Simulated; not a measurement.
SO$_{3}$: geometry relaxation (part 1 of 2)

System: SO$_{3}$ (16 atoms in the cell).
Method: DFT, PBE, plane-wave PAW, default files, scalar-relativistic, no spin polarisation.

The structure derives from a Materials Project entry. It belongs to a series of runs on one base structure; here: ions relaxed at fixed cell. Figures and captions count atoms from 1; the log counts them from 0 in places.

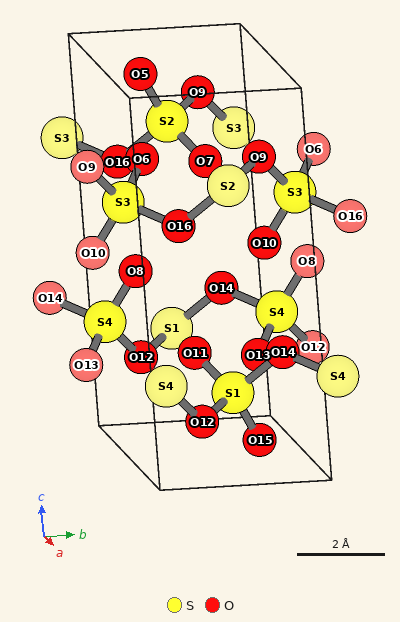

Fig. 1: The input geometry (ball-and-stick view of the cell of the calculation, seen slightly off an axis; neighbours outside the cell are drawn fainter; atoms are numbered from 1 in the order of the input). Near neighbours in the crystal (not all of them lie inside the picture): S has 4 O at 1.40 to 1.63 Å; O has 1 S at 1.40 Å; O has 2 S at 1.63 Å.

**The input**
```yaml
crystal:
  lattice:
    - [6.1389335719, 0.0, 0.0]
    - [0.0, 4.06113924, 0.0]
    - [-3.0569270522, 0.0, 8.5555782954]
  atoms:
    - { symbol: S, position: [0.82205207, 0.5251247, 0.2060327] }
    - { symbol: S, position: [0.17794793, 0.4748753, 0.7939673] }
    - { symbol: S, position: [0.82205207, 0.9748753, 0.7060327] }
    - { symbol: S, position: [0.17794793, 0.0251247, 0.2939673] }
    - { symbol: O, position: [0.28085644, 0.30830019, 0.93555438] }
    - { symbol: O, position: [0.70626804, 0.14104433, 0.79304611] }
    - { symbol: O, position: [0.29373196, 0.64104433, 0.70695389] }
    - { symbol: O, position: [0.28085644, 0.19169981, 0.43555438] }
    - { symbol: O, position: [0.9961134, 0.72548896, 0.83151764] }
    - { symbol: O, position: [0.71914356, 0.80830019, 0.56444562] }
    - { symbol: O, position: [0.70626804, 0.35895567, 0.29304611] }
    - { symbol: O, position: [0.0038866, 0.27451104, 0.16848236] }
    - { symbol: O, position: [0.29373196, 0.85895567, 0.20695389] }
    - { symbol: O, position: [0.9961134, 0.77451104, 0.33151764] }
    - { symbol: O, position: [0.71914356, 0.69169981, 0.06444562] }
    - { symbol: O, position: [0.0038866, 0.22548896, 0.66848236] }
kpoints:
  mp_grid: { grid: [5, 7, 3] }
scf:
  occupations: { method: fermi_dirac, width: 0.01 }
hamiltonian:
  xc: pbe
  pseudopotentials: { kind: paw }
output:
  forces: true
  stress: true
  populations: true
  efg:
    quadrupole_moments_barn: { S: -0.0694, O: -0.02558 }
    contact_densities: true
relax:
  f_tol: 0.02
  max_steps: 60
```

Launch command:
```bash
dft run input.yaml --threads 4 --pin off --max-ram 8192MiB --backend cpu --events-out ev --progress --plain --runs-dir out
```

**Output**
```
Warning: output.stress: scf.convergence.dr2_threshold = 1e-7 eV (the SCF's general default) is looser than the 1.6e-9 eV advised for a printed stress (1e-10 eV for each atom of the cell: 16). What an SCF threshold leaves in a stress goes as its square root, and in the free energy as the threshold itself, and one threshold admits the most on a small cell: of the crystals measured, under no hybrid functional and no lock of the moments, on runs that ended without the residual-converged pass, on stresses that held no estimate of that error, the worst erred by over 100 MPa in a component at 1e-7 eV an atom and by under 5 at 1e-10. Every solve of this run answers to scf.convergence.dr2_threshold, and the tensor of one is reported: a single SCF on the reported geometry and on this run's grids (its basis.xc_grid and basis.ecutrho_ratio typed), with scf.convergence.dr2_threshold at 1.6e-9 eV or tighter, prints it and tightens no other solve. Else set scf.convergence.dr2_threshold to 1.6e-9 eV or tighter. The threshold is an SCF's pass mark: one that does not reach it within its budget of iterations ends unconverged, or closes short of it on a stop that the run arms, and scf.convergence.dr2_threshold's page says what that costs each kind of run
Engine: dft, aarch64-unknown-linux-gnu
Pseudopotentials: kind: paw
Pseudopotential: S, paw, valence charge 6, recommended cutoff 420 eV (normal), S.paw
Pseudopotential: O, paw, valence charge 6, recommended cutoff 420 eV (normal), O.paw
Functional definition: PBE
  parameter kappa = 0.804
  parameter beta = 0.06672455060314922
  exchange = pbe_x(kappa = kappa, mu = beta*pi^2/3)
  correlation = pbe_c(beta = beta)
Crystal: 16 atoms, lattice volume = 213.300 Å³
Basis set: ecut = 420 eV, 4175 PW (Γ), exchange–correlation on 90×60×128 points (8 copies of the dense FFT grid, shifted against one another)
Bands: 64, of which v1, the nominal top of the filled ones, is band 48 counted from 1 (47 counted from 0)
Symmetry: 4 space group operations
Space group: P21/c (ITA 14), of the structure as read, at distance tolerance 6.0e-5 Å
k-points: 32 of 105
Non-local potential: S, projectors of the file, l = 0: 2, l = 1: 2, l = 2: 2
Non-local potential: O, projectors of the file, l = 0: 2, l = 1: 2, l = 2: 1
PAW form: soft (Blöchl's): semilocal exchange-correlation on the pseudo side does not see the compensation charge
PAW one-centre angular grid: S, 110 points (default); XC on 64 Gauss nodes
PAW one-centre angular grid: O, 110 points (default); XC on 64 Gauss nodes
Initial density: superposition of atomic densities (neutral atoms: chi_scale 0, normalization atom), corrected by the library's trained network
Initial wavefunctions: pseudopotential atomic-orbital guess
Functional: x = pbe(κ = 0.804, μ = 0.2195149727645171), c = pbe(β = 0.06672455060314922)
SCF iter   1: F=—  HF=-10404.063792 eV  |F-HF|=—  |Δ(HF+E_count)|=         —  Δρ=4.65e-3  dr2=2.81e-2  ethr=1.77e-3  ⟨swp⟩=6.2  Hψ=9818  notcnv=0  defer=109
preconditioner: auto → Resta (q_TF=auto, 2.388 Å⁻¹)  ε∞=3.3  [insulator: Δε(μ)=5.606 eV  Ē_g=16.530 eV  σ=0.010 eV  W_gap=1.00  n_scr=50 (ndim 8)  ℏωp=24.9 eV  f_vac=0.184  D(μ)=0.00/eV (n_scr^D=0)  ε∞_Penn≈3.3]
SCF iter   2: F=—  HF=-10404.009712 eV  |F-HF|=—  |Δ(HF+E_count)|=   5.41e-2  Δρ=2.47e-3  dr2=5.03e-3  ethr=2.93e-5  ⟨swp⟩=3.0  Hψ=3849  notcnv=0  defer=289
SCF iter   3: F=—  HF=-10404.020203 eV  |F-HF|=—  |Δ(HF+E_count)|=   1.05e-2  Δρ=1.11e-3  dr2=1.24e-3  ethr=5.24e-6  ⟨swp⟩=2.2  Hψ=3181  notcnv=0  defer=289
SCF iter   4: F=—  HF=-10404.022691 eV  |F-HF|=—  |Δ(HF+E_count)|=   2.49e-3  Δρ=1.32e-4  dr2=3.26e-5  ethr=1.29e-6  ⟨swp⟩=2.1  Hψ=3138  notcnv=0  defer=289
iter 5 did not close the SCF: its close was put off for the readings that it lacked (scf_convergence_deferred on its scf_iter line)
SCF iter   5: F=-10404.022719 eV  HF=-10404.022713 eV  |F-HF|=5.39e-6  |Δ(HF+E_count)|=   2.19e-5  Δρ=5.63e-5  dr2=6.60e-6  ethr=3.40e-8  ⟨swp⟩=2.3  Hψ=3287  notcnv=0  defer=289
SCF iter   6: F=-10404.022719 eV  HF=-10404.022720 eV  |F-HF|=8.91e-7  |Δ(HF+E_count)|=   6.61e-6  Δρ=3.07e-5  dr2=1.52e-6  ethr=6.88e-9  ⟨swp⟩=2.1  Hψ=6608  notcnv=0
SCF 1 converged in 6 iterations: F = -10404.022719 eV  dr2 = 1.52e-6
  greatest PAW one-centre occupation: 0.887 electrons in one spin orbital (limit 2), on the O atom at site 14 (counted from 0), in its partial waves of l = 0
relax step   1: F+E_penalty+E_count = -10404.02271906 eV  Δ(F+E_penalty+E_count) = +0.000e0 eV  max|allowed force component| = 1.216e0 eV/Å  Δτ_max = 0.0000 Å  (6 SCF iters, dr2 threshold 1.00e-5 eV, accepted)
Initial density: handed on by an earlier stage of this run
Initial wavefunctions: those handed on with the density
iter 1 solved again at ethr=1.61e-5 eV; its pass at ethr=3.10e-3 eV (dr2=1.55e-2 eV) is discarded
SCF iter   1: F=—  HF=-10404.125544 eV  |F-HF|=—  |Δ(HF+E_count)|=         —  Δρ=4.11e-3  dr2=1.76e-2  ethr=1.61e-5  ⟨swp⟩=4.0  Hψ=7609  notcnv=0  defer=291
preconditioner: auto → Resta (q_TF=auto, 2.388 Å⁻¹)  ε∞=3.3  [insulator: Δε(μ)=5.476 eV  Ē_g=16.371 eV  σ=0.010 eV  W_gap=1.00  n_scr=50 (ndim 8)  ℏωp=24.9 eV  f_vac=0.178  D(μ)=0.00/eV (n_scr^D=0)  ε∞_Penn≈3.3]
SCF iter   2: F=—  HF=-10404.120292 eV  |F-HF|=—  |Δ(HF+E_count)|=   5.25e-3  Δρ=1.82e-3  dr2=3.26e-3  ethr=1.61e-5  ⟨swp⟩=2.6  Hψ=3194  notcnv=0  defer=291
SCF iter   3: F=—  HF=-10404.119548 eV  |F-HF|=—  |Δ(HF+E_count)|=   7.44e-4  Δρ=5.39e-4  dr2=5.03e-4  ethr=3.40e-6  ⟨swp⟩=2.0  Hψ=3182  notcnv=0  defer=291
SCF iter   4: F=—  HF=-10404.119454 eV  |F-HF|=—  |Δ(HF+E_count)|=   9.42e-5  Δρ=1.81e-4  dr2=2.70e-5  ethr=9.62e-8  ⟨swp⟩=3.0  Hψ=8259  notcnv=0
SCF iter   5: F=-10404.119455 eV  HF=-10404.119459 eV  |F-HF|=3.87e-6  |Δ(HF+E_count)|=   5.47e-6  Δρ=6.03e-5  dr2=5.95e-6  ethr=2.81e-8  ⟨swp⟩=3.9  Hψ=5784  notcnv=0
SCF 2 converged in 5 iterations: F = -10404.119455 eV  dr2 = 5.95e-6
relax step   2: F+E_penalty+E_count = -10404.11945542 eV  Δ(F+E_penalty+E_count) = -9.674e-2 eV  max|allowed force component| = 6.454e-1 eV/Å  Δτ_max = 0.0178 Å  (5 SCF iters, dr2 threshold 9.23e-5 eV, accepted)
SCF iter   1: F=—  HF=-10404.186461 eV  |F-HF|=—  |Δ(HF+E_count)|=         —  Δρ=6.39e-3  dr2=3.78e-2  ethr=5.17e-4  ⟨swp⟩=4.1  Hψ=5268  notcnv=0  defer=308
preconditioner: auto → Resta (q_TF=auto, 2.388 Å⁻¹)  ε∞=3.4  [insulator: Δε(μ)=5.233 eV  Ē_g=16.128 eV  σ=0.010 eV  W_gap=1.00  n_scr=50 (ndim 8)  ℏωp=24.9 eV  f_vac=0.170  D(μ)=0.00/eV (n_scr^D=0)  ε∞_Penn≈3.4]
SCF iter   2: F=—  HF=-10404.175616 eV  |F-HF|=—  |Δ(HF+E_count)|=   1.08e-2  Δρ=2.82e-3  dr2=7.11e-3  ethr=3.93e-5  ⟨swp⟩=3.0  Hψ=3888  notcnv=0  defer=308
SCF iter   3: F=—  HF=-10404.173999 eV  |F-HF|=—  |Δ(HF+E_count)|=   1.62e-3  Δρ=7.00e-4  dr2=7.35e-4  ethr=7.41e-6  ⟨swp⟩=2.0  Hψ=3055  notcnv=0  defer=308
SCF iter   4: F=—  HF=-10404.173899 eV  |F-HF|=—  |Δ(HF+E_count)|=   1.00e-4  Δρ=2.68e-4  dr2=7.39e-5  ethr=7.65e-7  ⟨swp⟩=2.0  Hψ=3163  notcnv=0  defer=308
SCF iter   5: F=-10404.173896 eV  HF=-10404.173908 eV  |F-HF|=1.19e-5  |Δ(HF+E_count)|=   8.98e-6  Δρ=9.70e-5  dr2=1.88e-5  ethr=2.71e-8  ⟨swp⟩=4.3  Hψ=6717  notcnv=0
SCF 3 converged in 5 iterations: F = -10404.173896 eV  dr2 = 1.88e-5
relax step   3: F+E_penalty+E_count = -10404.17389616 eV  Δ(F+E_penalty+E_count) = -5.444e-2 eV  max|allowed force component| = 1.624e-1 eV/Å  Δτ_max = 0.0303 Å  (5 SCF iters, dr2 threshold 2.60e-5 eV, accepted)
SCF iter   1: F=—  HF=-10404.176671 eV  |F-HF|=—  |Δ(HF+E_count)|=         —  Δρ=1.43e-3  dr2=1.41e-3  ethr=2.04e-5  ⟨swp⟩=3.6  Hψ=4779  notcnv=0  defer=304
preconditioner: auto → Resta (q_TF=auto, 2.388 Å⁻¹)  ε∞=3.4  [insulator: Δε(μ)=5.209 eV  Ē_g=16.100 eV  σ=0.010 eV  W_gap=1.00  n_scr=50 (ndim 8)  ℏωp=24.9 eV  f_vac=0.168  D(μ)=0.00/eV (n_scr^D=0)  ε∞_Penn≈3.4]
SCF iter   2: F=—  HF=-10404.176305 eV  |F-HF|=—  |Δ(HF+E_count)|=   3.66e-4  Δρ=6.59e-4  dr2=3.02e-4  ethr=1.47e-6  ⟨swp⟩=2.1  Hψ=3617  notcnv=0  defer=300
SCF iter   3: F=—  HF=-10404.176275 eV  |F-HF|=—  |Δ(HF+E_count)|=   3.00e-5  Δρ=2.44e-4  dr2=5.30e-5  ethr=3.15e-7  ⟨swp⟩=2.0  Hψ=2894  notcnv=0  defer=300
SCF iter   4: F=—  HF=-10404.176269 eV  |F-HF|=—  |Δ(HF+E_count)|=   5.90e-6  Δρ=4.97e-5  dr2=4.52e-6  ethr=5.52e-8  ⟨swp⟩=2.0  Hψ=2956  notcnv=0  defer=300
SCF iter   5: F=-10404.176269 eV  HF=-10404.176269 eV  |F-HF|=1.37e-7  |Δ(HF+E_count)|=   2.12e-8  Δρ=2.20e-5  dr2=7.10e-7  ethr=1.74e-9  ⟨swp⟩=4.1  Hψ=6623  notcnv=0
SCF 4 converged in 5 iterations: F = -10404.176269 eV  dr2 = 7.10e-7
relax step   4: F+E_penalty+E_count = -10404.17626897 eV  Δ(F+E_penalty+E_count) = -2.373e-3 eV  max|allowed force component| = 8.708e-2 eV/Å  Δτ_max = 0.0062 Å  (5 SCF iters, dr2 threshold 1.67e-6 eV, accepted)
SCF iter   1: F=—  HF=-10404.177992 eV  |F-HF|=—  |Δ(HF+E_count)|=         —  Δρ=1.58e-3  dr2=1.97e-3  ethr=1.66e-5  ⟨swp⟩=3.2  Hψ=4648  notcnv=0  defer=284
preconditioner: auto → Resta (q_TF=auto, 2.388 Å⁻¹)  ε∞=3.4  [insulator: Δε(μ)=5.211 eV  Ē_g=16.083 eV  σ=0.010 eV  W_gap=1.00  n_scr=50 (ndim 8)  ℏωp=24.9 eV  f_vac=0.168  D(μ)=0.00/eV (n_scr^D=0)  ε∞_Penn≈3.4]
SCF iter   2: F=—  HF=-10404.177573 eV  |F-HF|=—  |Δ(HF+E_count)|=   4.20e-4  Δρ=7.14e-4  dr2=3.58e-4  ethr=2.05e-6  ⟨swp⟩=2.0  Hψ=3721  notcnv=0  defer=284
SCF iter   3: F=—  HF=-10404.177435 eV  |F-HF|=—  |Δ(HF+E_count)|=   1.38e-4  Δρ=3.33e-4  dr2=7.09e-5  ethr=3.73e-7  ⟨swp⟩=2.6  Hψ=2897  notcnv=0  defer=284
SCF iter   4: F=—  HF=-10404.177432 eV  |F-HF|=—  |Δ(HF+E_count)|=   2.47e-6  Δρ=7.26e-5  dr2=8.13e-6  ethr=7.39e-8  ⟨swp⟩=2.0  Hψ=2785  notcnv=0  defer=284
SCF iter   5: F=—  HF=-10404.177431 eV  |F-HF|=—  |Δ(HF+E_count)|=   1.21e-6  Δρ=2.14e-5  dr2=5.16e-7  ethr=8.47e-9  ⟨swp⟩=2.0  Hψ=3105  notcnv=0  defer=284
SCF iter   6: F=-10404.177431 eV  HF=-10404.177431 eV  |F-HF|=1.81e-8  |Δ(HF+E_count)|=   1.96e-7  Δρ=3.77e-6  dr2=3.16e-8  ethr=5.00e-10  ⟨swp⟩=4.0  Hψ=6320  notcnv=0
SCF 5 converged in 6 iterations: F = -10404.177431 eV  dr2 = 3.16e-8
relax step   5: F+E_penalty+E_count = -10404.17743148 eV  Δ(F+E_penalty+E_count) = -1.163e-3 eV  max|allowed force component| = 1.510e-2 eV/Å  Δτ_max = 0.0070 Å  (6 SCF iters, dr2 threshold 4.80e-7 eV, accepted)
iter 1 solved again at ethr=3.46e-11 eV; its pass at ethr=3.10e-3 eV (dr2=3.32e-8 eV) is discarded
SCF iter   1: F=—  HF=-10404.177374 eV  |F-HF|=—  |Δ(HF+E_count)|=         —  Δρ=3.96e-6  dr2=3.34e-8  ethr=3.46e-11  ⟨swp⟩=1.0  Hψ=4992  notcnv=0  defer=284
preconditioner: auto → Resta (q_TF=auto, 2.388 Å⁻¹)  ε∞=3.4  [insulator: Δε(μ)=5.208 eV  Ē_g=16.083 eV  σ=0.010 eV  W_gap=1.00  n_scr=50 (ndim 8)  ℏωp=24.9 eV  f_vac=0.168  D(μ)=0.00/eV (n_scr^D=0)  ε∞_Penn≈3.4]
SCF iter   2: F=-10404.177431 eV  HF=-10404.177431 eV  |F-HF|=1.06e-8  |Δ(HF+E_count)|=   5.72e-5  Δρ=2.36e-6  dr2=1.31e-8  ethr=3.46e-11  ⟨swp⟩=4.0  Hψ=6407  notcnv=0
SCF 6 converged in 2 iterations: F = -10404.177431 eV  dr2 = 1.31e-8
relax step   6: F+E_penalty+E_count = -10404.17743149 eV  Δ(F+E_penalty+E_count) = -4.446e-9 eV  max|allowed force component| = 1.512e-2 eV/Å  Δτ_max = 0.0000 Å  (2 SCF iters, accepted)
```

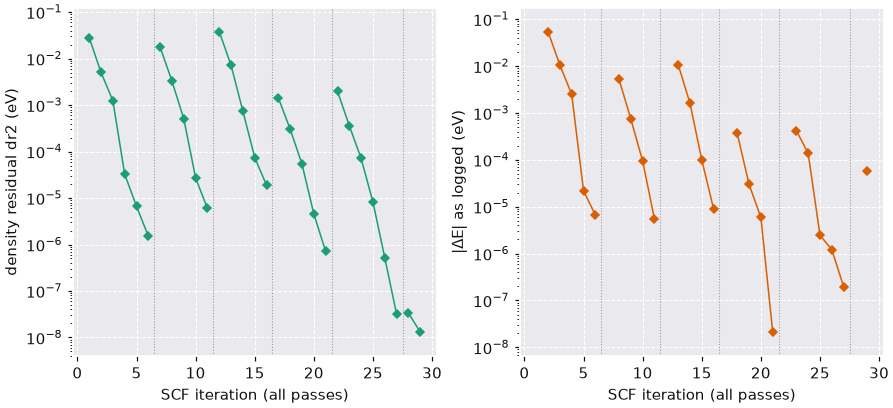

Fig. 2: Convergence of the self-consistent field: density residual dr2 and size of the energy change against the SCF iteration. The dotted lines part the SCF passes of the relaxation: geometry steps, rejected trials and re-solves on a re-selected basis. The 6 passes take 2 to 6 iterations each, 29 in all.

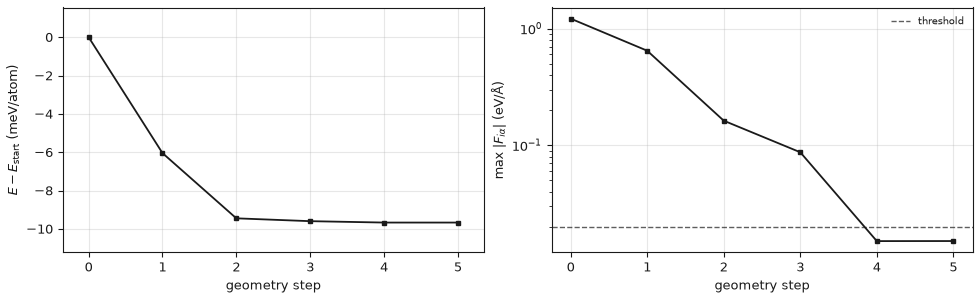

Fig. 3: Progress of the relaxation, step by step (the first geometry is step 0 here and step 1 in the log).

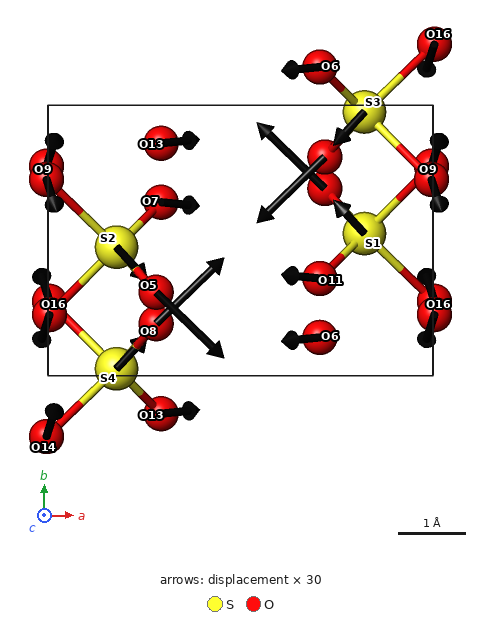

Fig. 4: The starting structure with the displacements as black arrows, magnified 30 times (ball-and-stick view of the cell of the calculation, with bonded neighbours outside it, along the c axis). The largest moves, 0.048 Å, are those of O5, O8, O10 and O15. Largest moves by element: O 0.048 Å, S 0.024 Å. The cell stays as it was. Distances before and after: S1–O12 1.629 → 1.652 Å, S1–O11 1.401 → 1.421 Å. The space group stays P2_1/c (No. 14). The energy falls by 9.7 meV per atom in 5 geometry steps. The largest force component goes from 1.2 to 0.015 eV/Å. (Atoms are counted from 1 in the order of the input.)

```
NSCF: frozen V_eff on 32 k-points
the band table was solved once a step of the walk had ended and its energy, with any forces and stress, was formed, with the checks that follow a solve (10989 applications of the Hamiltonian). They found nothing against the state; the energy, forces and stress were not computed again (output.eigenvalues in the input reference)
SCF converged after 2 iterations
Free energy (F): -10404.177431 eV
Harris-Foulkes:  -10404.177431 eV  (|F-HF|=1.06e-8)
Internal energy: -10404.177431 eV  (E = F + TS)
E sigma→0 (E₀):  -10404.177431 eV
Fermi energy:    3.573630 eV
--- Per-component energies (eV) ---
  E_band       = -632.359552
  E_kinetic    = 2572.723660
  E_local      = -6750.815720  (includes V_loc(G=0)·N_el)
  E_nonlocal   = 680.611550
  E_hartree    = 2399.036646
  E_xc         = -1273.302223
  E_vxc        = -1479.791819  (∫ρ·V_xc dr)
  E_paw        = -4300.694086  (= ΣΔE_a)
  E_vpaw       = -453.189867  (= ΣTr[D̂ρ^β])
  E_aug_tail   = 0.028950  (compensation charges beyond the density's cutoff)
  E_ewald      = -3731.766208
  E_smearing   = -0.000000  (= −TS)
  E_closure    = 0.000000  (closes the sum)
  Σ components = -10404.177431   (vs F -10404.177431, Δ=0.00e0)
--- Forces (eV/Å), atoms counted from 1 ---
  atom   1  S      0.00837164     0.00102338    -0.00327716
  atom   2  S     -0.00837164    -0.00102338     0.00327716
  atom   3  S      0.00837164    -0.00102338    -0.00327716
  atom   4  S     -0.00837164     0.00102338     0.00327716
  atom   5  O     -0.00411489     0.01511710    -0.01397168
  atom   6  O      0.00779732    -0.01416903    -0.00317513
  atom   7  O     -0.00779732    -0.01416903     0.00317513
  atom   8  O     -0.00411489    -0.01511710    -0.01397168
  atom   9  O     -0.00162491    -0.00127335     0.00510206
  atom  10  O      0.00411489     0.01511710     0.01397168
  atom  11  O      0.00779732     0.01416903    -0.00317513
  atom  12  O      0.00162491     0.00127335    -0.00510206
  atom  13  O     -0.00779732     0.01416903     0.00317513
  atom  14  O     -0.00162491     0.00127335     0.00510206
  atom  15  O      0.00411489    -0.01511710     0.01397168
  atom  16  O      0.00162491    -0.00127335    -0.00510206
  max |Σ_I F_I| component: 3.47e-18 eV/Å
--- Stress (GPa, compression-positive) ---
        2.016716       0.000000      -0.038059
        0.000000       2.583146       0.000000
       -0.038062       0.000000       2.017765
  P = ⅓ Tr σ = 2.2059 GPa (22.059 kbar)
```

The run behind this (16 atoms in its input) took 58 s (wall time) on 4 threads of Arm Neoverse N1, with a peak memory of 0.82 GiB. The host was shared, so the time is rough. The program was a development build.
